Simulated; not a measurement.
**Preparing MgF2 (P4_2/mnm) as a host crystal**

Aim: the runs on the perfect crystal MgF2 (P4_2/mnm) that a defect calculation needs first.

Main program and level: unnamed code; plane-wave PAW DFT, PBEsol; single point of the host's primitive cell on a dense mesh; PAW set soft_1, in the first sound run; inputs show where later runs differ.

### Step 1. Starting point

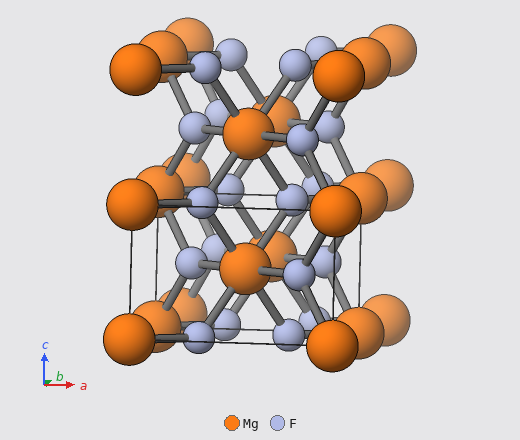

Start, viewed slightly off an axis; magnesium orange, fluorine light blue. 1×2×2 cells are drawn. Some periodic images of atoms are drawn too.

### Step 2. Primitive cell on a dense mesh

A dense mesh gives the host's converged energy, against which the supercell's sampling is tested.

dense/input.yaml reads:

```yaml
crystal:
  lattice:
    - [4.5697780857, 0.0, 0.0]
    - [0.0, 4.5697780857, 0.0]
    - [0.0, 0.0, 3.017686566]
  atoms:
    - { symbol: Mg, position: [0.5, 0.5, 0.5] }
    - { symbol: Mg, position: [0.0, 0.0, 0.0] }
    - { symbol: F, position: [0.6965373847, 0.6965373847, 0.0] }
    - { symbol: F, position: [0.8034626153, 0.1965373847, 0.5] }
    - { symbol: F, position: [0.3034626153, 0.3034626153, 0.0] }
    - { symbol: F, position: [0.1965373847, 0.8034626153, 0.5] }
basis:
  ecutwfc: 420
  xc_grid: 2
hamiltonian:
  xc: pbesol
  pseudopotentials: { kind: paw, paw: { folder: soft_1 }, xc_functional: pbe }
kpoints:
  mp_grid: { grid: [6, 6, 9] }
scf:
  occupations: { method: fermi_dirac, width: 0.01 }
  max_iter: 80
```

The run is started by

```bash
> dft run input.yaml --threads 4 --pin off --max-ram 7536MiB --backend cpu --events-out ev --progress --plain --runs-dir out
```

Numbers of over 12 decimals in the logs are rounded to 6 here.

What it wrote:

```text
Engine: dft, aarch64-unknown-linux-gnu
Pseudopotentials: kind: paw
Pseudopotential: Mg, paw, valence charge 10, recommended cutoff 420 eV (normal), soft_1/Mg.paw
Pseudopotential: F, paw, valence charge 7, recommended cutoff 420 eV (normal), soft_1/F.paw
Functional definition: PBEsol
  exchange = pbesol_x
  correlation = pbesol_c
Crystal: 6 atoms, lattice volume = 63.018 Å³
Basis set: ecut = 420 eV, 1219 PW (Γ), exchange–correlation on 64×64×48 points (8 copies of the dense FFT grid, shifted against one another)
Bands: 30, of which v1, the nominal top of the filled ones, is band 24 counted from 1 (23 counted from 0)
Symmetry: 16 space group operations
Space group: P42/mnm (ITA 136), of the structure as read, at distance tolerance 4.0e-5 Å
k-points: 50 of 324
Non-local potential: Mg, projectors of the file, l = 0: 3, l = 1: 2, l = 2: 1
Non-local potential: F, projectors of the file, l = 0: 2, l = 1: 2, l = 2: 1
PAW form: soft (Blöchl's): semilocal exchange-correlation on the pseudo side does not see the compensation charge
PAW frozen core: Mg, regenerated for the run's functional, and the local potential with it (the file was generated under x = pbe(κ = 0.804, μ = 0.219515), c = pbe(β = 0.066725))
PAW frozen core: F, regenerated for the run's functional, and the local potential with it (the file was generated under x = pbe(κ = 0.804, μ = 0.219515), c = pbe(β = 0.066725))
PAW one-centre angular grid: Mg, 110 points (default); XC on 64 Gauss nodes
PAW one-centre angular grid: F, 110 points (default); XC on 64 Gauss nodes
Initial density: superposition of atomic densities (chi_scale 0.1, normalization cell, long waves kept (reshape's long-wave potential 0.01 eV rms))
Initial wavefunctions: pseudopotential atomic-orbital guess
Functional: x = pbesol(κ = 0.804, μ = 0.123457), c = pbesol(β = 0.046)
SCF iter   1: F=—  HF=-7037.908715 eV  |F-HF|=—  |Δ(HF+E_count)|=         —  Δρ=1.16e-1  dr2=5.73e0  ethr=3.10e-3  ⟨swp⟩=6.1  Hψ=7225  notcnv=0
preconditioner: auto → Resta (q_TF=auto, 2.607 Å⁻¹)  ε∞=3.0  [insulator: Δε(μ)=5.777 eV  Ē_g=18.937 eV  σ=0.010 eV  W_gap=1.00  n_scr=18 (ndim 8)  ℏωp=26.5 eV  f_vac=0.000  D(μ)=0.00/eV (n_scr^D=0)  ε∞_Penn≈3.0]
SCF iter   2: F=—  HF=-7036.160229 eV  |F-HF|=—  |Δ(HF+E_count)|=    1.75e0  Δρ=4.84e-2  dr2=1.29e0  ethr=3.10e-3  ⟨swp⟩=3.0  Hψ=3380  notcnv=0  defer=95
SCF iter   3: F=—  HF=-7035.905379 eV  |F-HF|=—  |Δ(HF+E_count)|=   2.55e-1  Δρ=1.84e-2  dr2=2.24e-1  ethr=2.70e-3  ⟨swp⟩=2.7  Hψ=2697  notcnv=0  defer=95
SCF iter   4: F=—  HF=-7035.852132 eV  |F-HF|=—  |Δ(HF+E_count)|=   5.32e-2  Δρ=4.04e-3  dr2=1.19e-2  ethr=4.68e-4  ⟨swp⟩=3.6  Hψ=2758  notcnv=0  defer=95
SCF iter   5: F=—  HF=-7035.852605 eV  |F-HF|=—  |Δ(HF+E_count)|=   4.73e-4  Δρ=1.19e-3  dr2=6.66e-4  ethr=2.48e-5  ⟨swp⟩=2.3  Hψ=2577  notcnv=0  defer=48
automatic band count: iteration 5 solves 29 bands in place of 30: the levels show a gap, and the empty bands left out lie too high to hold charge; the band table lists the bands solved (type scf.n_extra_bands for more)
SCF iter   6: F=—  HF=-7035.853340 eV  |F-HF|=—  |Δ(HF+E_count)|=   7.35e-4  Δρ=1.46e-4  dr2=1.14e-5  ethr=1.39e-6  ⟨swp⟩=2.4  Hψ=2330  notcnv=0  defer=48
SCF iter   7: F=—  HF=-7035.853356 eV  |F-HF|=—  |Δ(HF+E_count)|=   1.60e-5  Δρ=4.66e-5  dr2=5.18e-7  ethr=2.37e-8  ⟨swp⟩=2.0  Hψ=2646  notcnv=0  defer=48
SCF iter   8: F=-7035.853356 eV  HF=-7035.853356 eV  |F-HF|=2.11e-8  |Δ(HF+E_count)|=   6.13e-8  Δρ=5.75e-6  dr2=1.82e-8  ethr=2.08e-10  ⟨swp⟩=3.0  Hψ=3639  notcnv=0
SCF 1 converged in 8 iterations: F = -7035.853356 eV  dr2 = 1.82e-8
  greatest PAW one-centre occupation: 1.000 electrons in one spin orbital (limit 2), on the Mg atom at site 1 (counted from 0), in its partial waves of l = 0
SCF converged after 8 iterations
Free energy (F): -7035.853356 eV
Harris-Foulkes:  -7035.853356 eV  (|F-HF|=2.11e-8)
Internal energy: -7035.853356 eV  (E = F + TS)
E sigma→0 (E₀):  -7035.853356 eV
Fermi energy:    6.246690 eV
--- Per-component energies (eV) ---
  E_band       = -802.915365
  E_kinetic    = 939.938724
  E_local      = -5446.522448  (includes V_loc(G=0)·N_el)
  E_nonlocal   = 741.041559
  E_hartree    = 1901.344274
  E_xc         = -359.796855
  E_vxc        = -464.792869  (∫ρ·V_xc dr)
  E_paw        = -1372.753412  (= ΣΔE_a)
  E_vpaw       = -375.273222  (= ΣTr[D̂ρ^β])
  E_aug_tail   = 0.001935  (compensation charges beyond the density's cutoff)
  E_ewald      = -3439.394627
  E_core_change = 0.287495  (= ΣΔE_core)
  E_smearing   = -0.000000  (= −TS)
  E_closure    = 0.000000  (closes the sum)
  Σ components = -7035.853356   (vs F -7035.853356, Δ=0.00e0)
```

The job ended after 2 s (4 threads of Arm Neoverse V1, shared host; peak memory 0.35 GiB; 5.8 s of CPU time).

In the SCF lines HF is the Harris–Foulkes energy and dr2 the Hartree energy of the density residual, in eV; the loop may stop once dr2 is under the threshold and the program's other checks hold. Hψ counts applications of the Hamiltonian.

### Step 3. Self-consistent run

This step: plane-wave PAW DFT, PBEsol; single point of the defect-free supercell, a test of its k-points; PAW set soft_1.

System of this step: MgF2 (P4_2/mnm). The cell holds 72 atoms: 24 Mg and 48 F. Its edges and angles: a = 9.140 Å, b = 9.140 Å, c = 9.053 Å, α = 90.0°, β = 90.0°, γ = 90.0°.

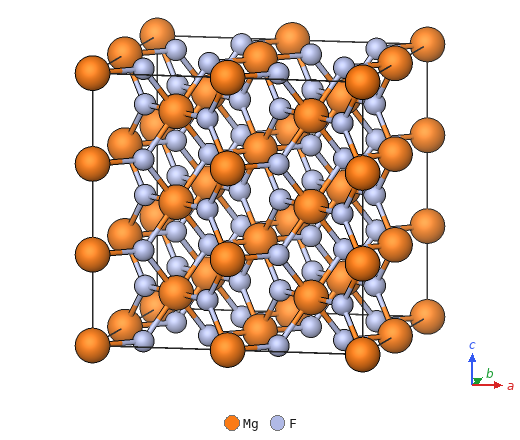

The cell of this step (magnesium orange, fluorine light blue). Some periodic images of atoms are drawn too.

pristine.sampling/input.yaml reads:

```yaml
crystal:
  lattice:
    - [9.1395561714, 0.0, 0.0]
    - [0.0, 9.1395561714, 0.0]
    - [0.0, 0.0, 9.0530596979]
  atoms:
    - { symbol: Mg, position: [0.25, 0.25, 0.1666666667] }
    - { symbol: Mg, position: [0.0, 0.0, 0.0] }
    - { symbol: F, position: [0.3482686924, 0.3482686924, 0.0] }
    - { symbol: F, position: [0.4017313076, 0.0982686924, 0.1666666667] }
    - { symbol: F, position: [0.1517313076, 0.1517313076, 0.0] }
    - { symbol: F, position: [0.0982686924, 0.4017313076, 0.1666666667] }
    - { symbol: Mg, position: [0.25, 0.25, 0.5] }
    - { symbol: Mg, position: [0.0, 0.0, 0.3333333333] }
    - { symbol: F, position: [0.3482686924, 0.3482686924, 0.3333333333] }
    - { symbol: F, position: [0.4017313076, 0.0982686924, 0.5] }
    - { symbol: F, position: [0.1517313076, 0.1517313076, 0.3333333333] }
    - { symbol: F, position: [0.0982686924, 0.4017313076, 0.5] }
    - { symbol: Mg, position: [0.25, 0.25, 0.8333333333] }
    - { symbol: Mg, position: [0.0, 0.0, 0.6666666667] }
    - { symbol: F, position: [0.3482686924, 0.3482686924, 0.6666666667] }
    - { symbol: F, position: [0.4017313076, 0.0982686924, 0.8333333333] }
    - { symbol: F, position: [0.1517313076, 0.1517313076, 0.6666666667] }
    - { symbol: F, position: [0.0982686924, 0.4017313076, 0.8333333333] }
    - { symbol: Mg, position: [0.25, 0.75, 0.1666666667] }
    - { symbol: Mg, position: [0.0, 0.5, 0.0] }
    - { symbol: F, position: [0.3482686924, 0.8482686924, 0.0] }
    - { symbol: F, position: [0.4017313076, 0.5982686924, 0.1666666667] }
    - { symbol: F, position: [0.1517313076, 0.6517313076, 0.0] }
    - { symbol: F, position: [0.0982686924, 0.9017313076, 0.1666666667] }
    - { symbol: Mg, position: [0.25, 0.75, 0.5] }
    - { symbol: Mg, position: [0.0, 0.5, 0.3333333333] }
    - { symbol: F, position: [0.3482686924, 0.8482686924, 0.3333333333] }
    - { symbol: F, position: [0.4017313076, 0.5982686924, 0.5] }
    - { symbol: F, position: [0.1517313076, 0.6517313076, 0.3333333333] }
    - { symbol: F, position: [0.0982686924, 0.9017313076, 0.5] }
    - { symbol: Mg, position: [0.25, 0.75, 0.8333333333] }
    - { symbol: Mg, position: [0.0, 0.5, 0.6666666667] }
    - { symbol: F, position: [0.3482686924, 0.8482686924, 0.6666666667] }
    - { symbol: F, position: [0.4017313076, 0.5982686924, 0.8333333333] }
    - { symbol: F, position: [0.1517313076, 0.6517313076, 0.6666666667] }
    - { symbol: F, position: [0.0982686924, 0.9017313076, 0.8333333333] }
    - { symbol: Mg, position: [0.75, 0.25, 0.1666666667] }
    - { symbol: Mg, position: [0.5, 0.0, 0.0] }
    - { symbol: F, position: [0.8482686924, 0.3482686924, 0.0] }
    - { symbol: F, position: [0.9017313076, 0.0982686924, 0.1666666667] }
    - { symbol: F, position: [0.6517313076, 0.1517313076, 0.0] }
    - { symbol: F, position: [0.5982686924, 0.4017313076, 0.1666666667] }
    - { symbol: Mg, position: [0.75, 0.25, 0.5] }
    - { symbol: Mg, position: [0.5, 0.0, 0.3333333333] }
    - { symbol: F, position: [0.8482686924, 0.3482686924, 0.3333333333] }
    - { symbol: F, position: [0.9017313076, 0.0982686924, 0.5] }
    - { symbol: F, position: [0.6517313076, 0.1517313076, 0.3333333333] }
    - { symbol: F, position: [0.5982686924, 0.4017313076, 0.5] }
    - { symbol: Mg, position: [0.75, 0.25, 0.8333333333] }
    - { symbol: Mg, position: [0.5, 0.0, 0.6666666667] }
    - { symbol: F, position: [0.8482686924, 0.3482686924, 0.6666666667] }
    - { symbol: F, position: [0.9017313076, 0.0982686924, 0.8333333333] }
    - { symbol: F, position: [0.6517313076, 0.1517313076, 0.6666666667] }
    - { symbol: F, position: [0.5982686924, 0.4017313076, 0.8333333333] }
    - { symbol: Mg, position: [0.75, 0.75, 0.1666666667] }
    - { symbol: Mg, position: [0.5, 0.5, 0.0] }
    - { symbol: F, position: [0.8482686924, 0.8482686924, 0.0] }
    - { symbol: F, position: [0.9017313076, 0.5982686924, 0.1666666667] }
    - { symbol: F, position: [0.6517313076, 0.6517313076, 0.0] }
    - { symbol: F, position: [0.5982686924, 0.9017313076, 0.1666666667] }
    - { symbol: Mg, position: [0.75, 0.75, 0.5] }
    - { symbol: Mg, position: [0.5, 0.5, 0.3333333333] }
    - { symbol: F, position: [0.8482686924, 0.8482686924, 0.3333333333] }
    - { symbol: F, position: [0.9017313076, 0.5982686924, 0.5] }
    - { symbol: F, position: [0.6517313076, 0.6517313076, 0.3333333333] }
    - { symbol: F, position: [0.5982686924, 0.9017313076, 0.5] }
    - { symbol: Mg, position: [0.75, 0.75, 0.8333333333] }
    - { symbol: Mg, position: [0.5, 0.5, 0.6666666667] }
    - { symbol: F, position: [0.8482686924, 0.8482686924, 0.6666666667] }
    - { symbol: F, position: [0.9017313076, 0.5982686924, 0.8333333333] }
    - { symbol: F, position: [0.6517313076, 0.6517313076, 0.6666666667] }
    - { symbol: F, position: [0.5982686924, 0.9017313076, 0.8333333333] }
basis:
  ecutwfc: 420
  xc_grid: 2
hamiltonian:
  xc: pbesol
  pseudopotentials: { kind: paw, paw: { folder: soft_1 }, xc_functional: pbe }
kpoints:
  mp_grid: { grid: [1, 1, 1], shift: [0.25, 0.25, 0.25] }
scf:
  occupations: { method: fermi_dirac, width: 0.01 }
  max_iter: 80
```

What it wrote:

```text
[...]
Crystal: 72 atoms, lattice volume = 756.216 Å³
Basis set: ecut = 420 eV, 14787 PW (Γ), exchange–correlation on 128×128×128 points (8 copies of the dense FFT grid, shifted against one another)
Bands: 360, of which v1, the nominal top of the filled ones, is band 288 counted from 1 (287 counted from 0)
Symmetry: 48 space group operations
k-points: 1
[...]
SCF iter   1: F=—  HF=-84454.904313 eV  |F-HF|=—  |Δ(HF+E_count)|=         —  Δρ=1.16e-1  dr2=6.87e1  ethr=3.10e-3  ⟨swp⟩=6.0  Hψ=1524  notcnv=0  defer=12
[...]
SCF iter   9: F=-84430.238146 eV  HF=-84430.238146 eV  |F-HF|=3.20e-9  |Δ(HF+E_count)|=   2.51e-7  Δρ=4.67e-6  dr2=9.31e-8  ethr=1.31e-10  ⟨swp⟩=3.0  Hψ=812  notcnv=0
SCF 1 converged in 9 iterations: F = -84430.238146 eV  dr2 = 9.31e-8
[...]
SCF converged after 9 iterations
Free energy (F): -84430.238146 eV
[...]
Internal energy: -84430.238146 eV  (E = F + TS)
E sigma→0 (E₀):  -84430.238146 eV
Fermi energy:    6.493811 eV
[...]
```

Run time: 6.5 s. Hardware: 4 threads; peak memory 1.4 GiB; 24 s of CPU time.

This step gave:

| Property | Result |
| --- | --- |
| energy over dense mesh | 2.95e-5 eV/atom |

[end of part 1 of 3]

[Logs are printed without paths, hosts, clocks, repeated set-up lines and the standing remarks that a program may print on its own settings, such as how far it seeks lower states.]

[Hosts, paths, dates, database ids (printed as entryN), source tags and the programs' standing remarks are cut or masked in the printed files.]

[Runs of the host that timed out are not shown.]

[For some hosts the program warned that the k-mesh of the response run may be too coarse for force constants and the static dielectric constant; such warnings are not always shown.]
